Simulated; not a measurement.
## HfB2: the spin part of the Knight shift

Aim: the contact shift that conduction electrons give to the nuclei of HfB2, and how far it is converged.

Calculated with an electronic-structure code; DFT, PBE, plane-wave PAW, default files (PAW set soft_2), collinear spin, scalar-relativistic.

## (1) The structure

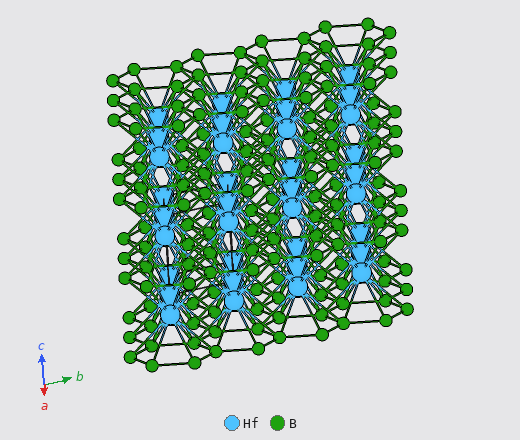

The starting structure, seen slightly off an axis (hafnium blue, boron green). 2×3×2 cells are drawn. Some periodic images of atoms are drawn too.

The cell is an entry of the Crystallography Open Database; it need not be the form that is stable at ambient conditions.

## (2) The crystal in a Zeeman field

A field acting on the spins alone polarises the electrons at the Fermi level, and through exchange the cores. The spin density that this leaves at a nucleus gives the contact field (2μ₀/3) μB ρ_s, and its ratio to B is the isotropic contact shift K; the spin-dipolar anisotropy is not included. The field, 400 T, is far above laboratory fields so that the moment stands clear of numerical noise; it splits the spins by 46 meV, against a smearing of 50 meV. The net moment comes from states near the Fermi level, so the mesh must be dense.

Input file input.yaml:

```yaml
crystal:
  lattice:
    - [3.14, 0.0, 0.0]
    - [-1.57, 2.7193197679, 0.0]
    - [0.0, 0.0, 3.48]
  atoms:
    - { symbol: Hf, position: [0.0, 0.0, 0.0] }
    - { symbol: B, position: [0.6666666667, 0.3333333333, 0.5] }
    - { symbol: B, position: [0.3333333333, 0.6666666667, 0.5] }
kpoints:
  mp_grid: { grid: [16, 16, 13] }
scf:
  lower_state_search: "off"
  occupations: { method: fermi_dirac, width: 0.05 }
  convergence: { dr2_threshold: 1.0e-10 }
hamiltonian:
  xc: pbe
output:
  efg:
    contact_densities: true
    quadrupole_moments_barn: { Hf: 3.365, B: 0.04059 }
  forces: false
  dos: { de: 0.02 }
  write_density: true
  write_potential: true
  elf: true
  volumetric_format: npy
magnetization:
  spin_polarized: true
  magnetic_field: 400
```

Run with:

```sh
$ dft run input.yaml --threads 4 --pin off --max-ram 8192MiB --backend cpu --events-out ev --progress --plain --runs-dir out
```

Numbers of over 12 decimals in the logs are rounded to 6 here.

Log:

```text
[a pick of lines, long numbers rounded; other set-up, energy and force rows are left out]
Functional definition: PBE
Basis set: ecut = 420 eV, 563 PW (Γ)
Symmetry: 24 space group operations
k-points: 210 of 3328
SCF iter   1: F=—  HF=-16036.925287 eV  |F-HF|=—  |Δ(HF+E_count)|=         —  Δρ=3.37e-2 (↑3.37e-2 ↓3.37e-2)  dr2=2.07e0  dr2_m=2.80e-6  M=0.006 μB ∫|m|=0.006 μB  β_m=1.00  ethr=3.10e-3  ⟨swp⟩=4.3  Hψ=34330  notcnv=0
preconditioner: auto → none  [metal: Δε(μ)=0.041 eV  Ē_g=17.343 eV  σ=0.050 eV  W_gap=0.20  n_scr=8 (ndim 8)  ℏωp=37.3 eV  f_vac=0.000  D(μ)=0.24/eV (n_scr^D=0)  sad-step TF]
SCF iter   2: F=—  HF=-16036.575132 eV  |F-HF|=—  |Δ(HF+E_count)|=   3.50e-1  Δρ=2.41e-2 (↑2.41e-2 ↓2.41e-2)  dr2=1.07e0  dr2_m=1.20e-7  M=0.006 μB ∫|m|=0.006 μB  β_m=1.00  ethr=3.10e-3  ⟨swp⟩=2.0  Hψ=13966  notcnv=0  defer=235
SCF iter   3: F=—  HF=-16035.613889 eV  |F-HF|=—  |Δ(HF+E_count)|=   9.61e-1  Δρ=1.31e-2 (↑1.18e-2 ↓1.31e-2)  dr2=1.09e-2  dr2_m=3.85e-2  M=0.662 μB ∫|m|=0.662 μB  ethr=3.10e-3  ⟨swp⟩=2.3  Hψ=14296  notcnv=0  defer=247
SCF iter   4: F=—  HF=-16036.170358 eV  |F-HF|=—  |Δ(HF+E_count)|=         —  Δρ=1.25e-2 (↑1.25e-2 ↓1.13e-2)  dr2=1.06e-2  dr2_m=3.50e-2  M=0.036 μB ∫|m|=0.066 μB  β_m=0.30  ethr=3.42e-5  ⟨swp⟩=2.5  Hψ=19507  notcnv=0  defer=265
SCF iter   5: F=—  HF=-16036.210639 eV  |F-HF|=—  |Δ(HF+E_count)|=         —  Δρ=2.48e-3 (↑2.44e-3 ↓2.48e-3)  dr2=4.13e-3  dr2_m=2.85e-6  M=0.006 μB ∫|m|=0.006 μB  β_m=1.00  ethr=3.31e-5  ⟨swp⟩=5.5  Hψ=33103  notcnv=0  defer=246
SCF iter   6: F=—  HF=-16036.212381 eV  |F-HF|=—  |Δ(HF+E_count)|=   1.74e-3  Δρ=1.75e-3 (↑1.74e-3 ↓1.75e-3)  dr2=1.81e-3  dr2_m=3.73e-8  M=0.006 μB ∫|m|=0.006 μB  β_m=0.30  ethr=1.29e-5  ⟨swp⟩=2.0  Hψ=16906  notcnv=0  defer=246
SCF iter   7: F=—  HF=-16036.215774 eV  |F-HF|=—  |Δ(HF+E_count)|=   3.39e-3  Δρ=7.51e-4 (↑7.44e-4 ↓7.51e-4)  dr2=3.46e-4  dr2_m=2.36e-8  M=0.006 μB ∫|m|=0.006 μB  β_m=0.30  ethr=5.65e-6  ⟨swp⟩=2.0  Hψ=15760  notcnv=0  defer=246
SCF iter   8: F=—  HF=-16036.215959 eV  |F-HF|=—  |Δ(HF+E_count)|=   1.85e-4  Δρ=5.74e-4 (↑5.68e-4 ↓5.74e-4)  dr2=1.89e-4  dr2_m=1.38e-8  M=0.006 μB ∫|m|=0.006 μB  β_m=0.61  ethr=1.08e-6  ⟨swp⟩=1.0  Hψ=8547  notcnv=0  defer=246
SCF iter   9: F=—  HF=-16036.216173 eV  |F-HF|=—  |Δ(HF+E_count)|=   2.14e-4  Δρ=5.18e-5 (↑5.18e-5 ↓4.98e-5)  dr2=4.26e-6  dr2_m=5.80e-10  M=0.006 μB ∫|m|=0.006 μB  β_m=0.55  ethr=5.90e-7  ⟨swp⟩=2.0  Hψ=10442  notcnv=0  defer=246
SCF iter  10: F=—  HF=-16036.216166 eV  |F-HF|=—  |Δ(HF+E_count)|=   6.37e-6  Δρ=1.84e-5 (↑1.84e-5 ↓1.81e-5)  dr2=2.04e-7  dr2_m=1.43e-10  M=0.006 μB ∫|m|=0.006 μB  β_m=0.57  ethr=1.33e-8  ⟨swp⟩=2.0  Hψ=15293  notcnv=0  defer=246
SCF iter  11: F=—  HF=-16036.216167 eV  |F-HF|=—  |Δ(HF+E_count)|=   4.98e-9  Δρ=7.13e-6 (↑6.80e-6 ↓7.13e-6)  dr2=7.16e-8  dr2_m=5.09e-11  M=0.006 μB ∫|m|=0.006 μB  β_m=0.51  ethr=6.38e-10  ⟨swp⟩=2.0  Hψ=15288  notcnv=0  defer=246
SCF iter  12: F=—  HF=-16036.216166 eV  |F-HF|=—  |Δ(HF+E_count)|=   2.89e-8  Δρ=2.35e-6 (↑2.35e-6 ↓2.25e-6)  dr2=1.91e-9  dr2_m=2.24e-11  M=0.006 μB ∫|m|=0.006 μB  β_m=0.63  ethr=2.24e-10  ⟨swp⟩=2.0  Hψ=13601  notcnv=0  defer=246
SCF iter  13: F=-16036.216166 eV  HF=-16036.216166 eV  |F-HF|=1.09e-11  |Δ(HF+E_count)|=  4.78e-10  Δρ=3.12e-7 (↑3.12e-7 ↓2.86e-7)  dr2=2.56e-11  dr2_m=4.02e-12  M=0.006 μB ∫|m|=0.006 μB  β_m=0.67  ethr=1.00e-12  ⟨swp⟩=4.1  Hψ=30459  notcnv=0
SCF iter  14: F=-16036.216166 eV  HF=-16036.216166 eV  |F-HF|=3.64e-12  |Δ(HF+E_count)|=  3.64e-12  Δρ=6.18e-8 (↑6.18e-8 ↓5.57e-8)  dr2=1.53e-13  dr2_m=8.03e-13  M=0.006 μB ∫|m|=0.006 μB  β_m=0.83  ethr=1.00e-12  ⟨swp⟩=1.0  Hψ=19098  notcnv=0
SCF iter  15: F=-16036.216166 eV  HF=-16036.216166 eV  |F-HF|=5.46e-12  |Δ(HF+E_count)|=  3.64e-12  Δρ=1.00e-8 (↑1.00e-8 ↓8.33e-9)  dr2=1.59e-14  dr2_m=1.75e-14  M=0.006 μB ∫|m|=0.006 μB  β_m=0.91  ethr=1.00e-12  ⟨swp⟩=1.0  Hψ=19060  notcnv=0
SCF iter  16: F=-16036.216166 eV  HF=-16036.216166 eV  |F-HF|=3.64e-12  |Δ(HF+E_count)|=    0.00e0  Δρ=1.82e-9 (↑1.82e-9 ↓1.76e-9)  dr2=2.72e-15  dr2_m=1.65e-16  M=0.006 μB ∫|m|=0.006 μB  ethr=1.00e-12  ⟨swp⟩=1.0  Hψ=19047  notcnv=0
SCF converged after 16 iterations
Magnetization: 0.0059 μB (16.0029 up, 15.9971 down)
Absolute magnetization: 0.0059 μB (∫|ρ↑−ρ↓|, with the PAW one-centre terms)
Per-site moments (μB) at R_I (Å): [(0.00209639, 1.036527), (0.000353823, 0.747813), (0.000353823, 0.747813)]
Free energy (F): -16036.216166 eV
Fermi energy:    20.596378 eV
--- PAW observables at the nuclei: V_zz in 10²¹ V/m², potentials from the cell's mean, atoms counted from 1 ---
  atom   1  Hf V_zz =   +10.669606   η = 0.0000   by run symmetry: allowed   C_q = +868.1361 MHz
            electrostatic potential = -14184.327670 V   contact ρ = 7528548.731029 e/Å³   contact ρ_s (e/Å³): all electrons -0.011541, valence -0.010881
  atom   2  B  V_zz =    +0.054798   η = 0.0000   by run symmetry: allowed   C_q = +0.0538 MHz
            electrostatic potential = -336.171632 V   contact ρ = 485.969531 e/Å³   contact ρ_s (e/Å³): all electrons -0.000714, valence -0.000364
  atom   3  B  V_zz =    +0.054798   η = 0.0000   by run symmetry: allowed   C_q = +0.0538 MHz
            electrostatic potential = -336.171632 V   contact ρ = 485.969531 e/Å³   contact ρ_s (e/Å³): all electrons -0.000714, valence -0.000364
--- Band table (eV; the first three rows and the last of 420) ---
  k-point 0 ↑: bands = ["-41.2979", "-10.1688", "-9.6825", "-9.6825", "6.7350", "8.7269", "8.7486", "8.7595", "8.7595", "8.7633", "8.7633", "8.8584", "17.4745", "17.5733", "17.5733", "17.7436", "24.4893", "24.4893", "25.1189", "25.1189", "25.4966"]
  k-point 1 ↑: bands = ["-41.2975", "-10.1851", "-9.6813", "-9.6813", "6.8288", "8.7259", "8.7486", "8.7607", "8.7607", "8.7621", "8.7621", "8.8585", "16.6188", "17.6342", "17.6342", "18.5655", "23.7496", "23.7496", "24.9149", "24.9149", "25.5245"]
  k-point 2 ↑: bands = ["-41.2964", "-10.2298", "-9.6781", "-9.6781", "7.1017", "8.7237", "8.7485", "8.7586", "8.7586", "8.7641", "8.7641", "8.8585", "15.6145", "17.8148", "17.8148", "19.4873", "22.8183", "22.8183", "24.3689", "24.3689", "25.5376"]
  k-point 209 ↓: bands = ["-41.1892", "-10.1967", "-10.1697", "-10.0788", "8.7816", "8.7888", "8.7999", "8.8032", "8.8048", "8.8249", "8.8787", "11.1419", "11.7583", "15.0023", "17.3348", "17.3444", "25.0266", "25.9898", "27.1459", "27.2754", "27.8900"]
```

Wall time 15 s (4 threads of AMD EPYC (Zen 3), shared host); peak memory 0.56 GiB; 48 s of CPU time.

The moment is 0.00590 μB a cell, a spin susceptibility of 2.75 × 10⁻⁶ emu per mole of atoms. With 7.769 T for 1 e/Å³:

```tsv
site	nucleus	contact shift (ppm)	from valence states	rest (mostly cores)
Hf	177Hf	-224	-211	-13
B	11B	-14	-7.1	-6.8
```

The split depends on the files: semicore shells that they treat as valence count in the first part.

## (3) Is the response linear?

The shift is a ratio that holds only while the moment grows in step with the field, so the field is doubled.

input.yaml: that of step 2 with these lines changed.

```diff
@@ -22,9 +22,4 @@
   forces: false
-  dos: { de: 0.02 }
-  write_density: true
-  write_potential: true
-  elf: true
-  volumetric_format: npy
 magnetization:
   spin_polarized: true
-  magnetic_field: 400
+  magnetic_field: 800
```

Log:

```text
[a pick of lines, long numbers rounded; other set-up, energy and force rows are left out]
[...]
Basis set: ecut = 420 eV, 563 PW (Γ)
Symmetry: 24 space group operations
k-points: 210 of 3328
[...]
SCF converged after 15 iterations
Magnetization: 0.0112 μB (16.0056 up, 15.9944 down)
Absolute magnetization: 0.0112 μB (∫|ρ↑−ρ↓|, with the PAW one-centre terms)
Per-site moments (μB) at R_I (Å): [(0.00399326, 1.036527), (0.000667329, 0.747813), (0.000667329, 0.747813)]
Free energy (F): -16036.216366 eV
Fermi energy:    20.590432 eV
[...]
atom   1  Hf V_zz =   +10.663927   η = 0.0000   by run symmetry: allowed   C_q = +867.6740 MHz
[...]
atom   2  B  V_zz =    +0.054750   η = 0.0000   by run symmetry: allowed   C_q = +0.0537 MHz
[...]
atom   3  B  V_zz =    +0.054750   η = 0.0000   by run symmetry: allowed   C_q = +0.0537 MHz
[...]
```

It took 13 s on 4 threads; peak memory 0.54 GiB.

The moment goes from 0.00590 to 0.0112 μB, a factor of 1.90, and the shift of Hf from -224 to -215 ppm. The response is not linear at these fields: Hf moves by +9 ppm, so the values depend on the field used.

## (4) Other settings

Each row names what differs in the settings from the first run, the PAW files staying the same unless named (PBE, default files (PAW set soft_2), mesh 16×16×13, fermi dirac smearing of 0.05 eV, cutoff 420 eV, 400 T). Shifts in ppm; times on 4 threads of AMD EPYC (Zen 3), shared host.

```tsv
run	time	χ_s (10⁻⁶ emu/mol)	Hf	B
first run	15 s	2.75	-224	-14
fermi dirac 0.025 eV	13 s	3.94	-243	-19
mesh 8×8×7	4.5 s	3.06	-519	-12
```

## (5) Outcome

* 177Hf contact shift: -224 ppm
* 11B contact shift: -14 ppm
* spin susceptibility: 2.75 × 10⁻⁶ emu per mole of atoms

What this shows: The spin part of the Knight shift is -224 ppm on Hf and -14 ppm on B in the first run. For its size, with shifts under 60 ppm counted as 60, Hf moves most with the settings. No row of the table has a finer mesh on this cell, so the value may still hold a sampling error; the coarser mesh 8×8×7 differs by -295 ppm on Hf. Narrowing the smearing to 0.025 eV on the same mesh changes the shift of Hf by -18 ppm; a narrower smearing also needs a finer mesh, so this mixes a real change with noise. Over the rows of this table on the first cell the shift spans -519 to -224 ppm on Hf and -19 to -12 ppm on B. 2 further runs of this session (failed, refused or on trial settings) are not shown. The orbital shift is left out; on d- and f-block metals such as Hf it can be large. Spin-orbit coupling is missing.

[Logs are printed without paths, hosts, clocks, repeated set-up lines and the standing remarks that a program may print on its own settings, such as how far it seeks lower states.]

[Hosts, paths, dates, database ids (printed as entryN), source tags and the programs' standing remarks are cut or masked in the printed files.]
